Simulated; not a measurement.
# Band structure of SrMoO₃

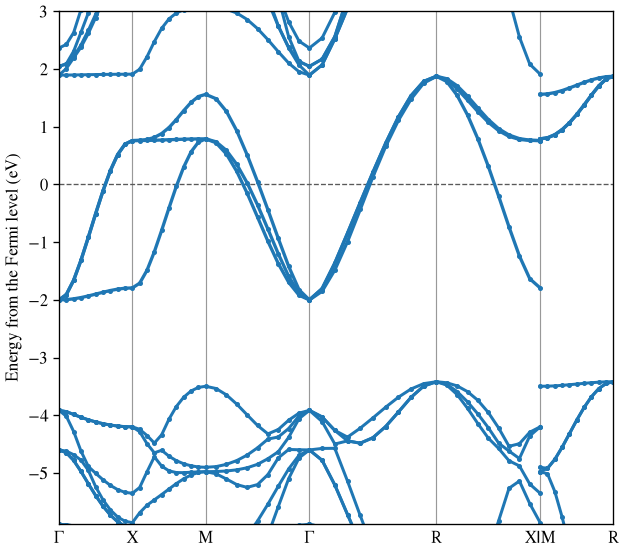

SrMoO₃ in the cubic space group Pm3̄m, a = 3.953 Å. The plot shows bands taken from a PBEsol calculation by the program (a plane-wave cutoff of 600 eV and 8 × 8 × 8 k-points). Dots are the computed points. Zero is the Fermi level.

There is no gap: three bands pass through the Fermi level on the path. The lowest of them runs from −2.00 eV at Γ to 1.87 eV at R. The run leaves out spin–orbit coupling, which splits some of these bands by up to a few tenths of an eV.

The run (SCF, optical response and bands, PBEsol, SrMoO3, 5 atoms, k-mesh 8×8×8, cutoff 600 eV, dense mesh 10×10×10) took 57 s on 4 threads of Intel Xeon at 2.50GHz (Skylake/Cascade Lake), shared host.
